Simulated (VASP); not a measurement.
# NiI₂: density of states

NiI₂ in the trigonal space group R3̄m, a = 3.882 Å and c = 19.602 Å. A PBEsol+U calculation with U = 4 eV on Ni d in VASP (10 × 10 × 10 k-points). The cell was relaxed with PBEsol+U. Zero is the top of the valence band.

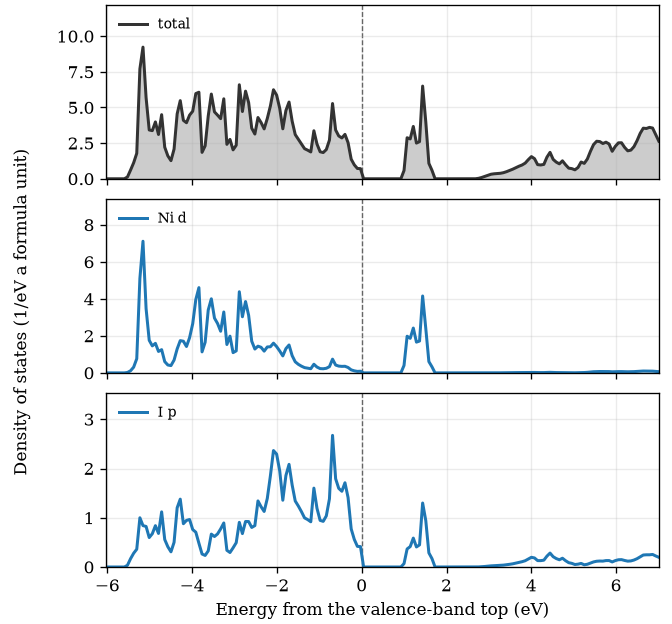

## Questions

1. How wide is the gap?
2. What is the uppermost eV of filled states made of?
3. And the first eV of empty states?

## Answers

1. 1.01 eV on this mesh, 0.96 eV along a band path.
2. Mostly I p (about 55 %).
3. Mostly Ni d (about 65 %), then I p (20 %).

Gaps from PBEsol+U hang on the choice of U and are often still too small. Shares are parts of the total, and like the curves by orbital they count only what lies inside spheres round the atoms. Spin–orbit coupling is left out; with I in the crystal it would split and shift some of these bands, gaps included.

Cost of the run (VASP, SCF and DOS, PBEsol+U, spin-polarised, NiI2, 6 atoms, k-mesh 10×10×10, cutoff 400 eV): 2.5 min of wall time on 8 MPI ranks of Intel Xeon 6975P-C (Granite Rapids), shared host.
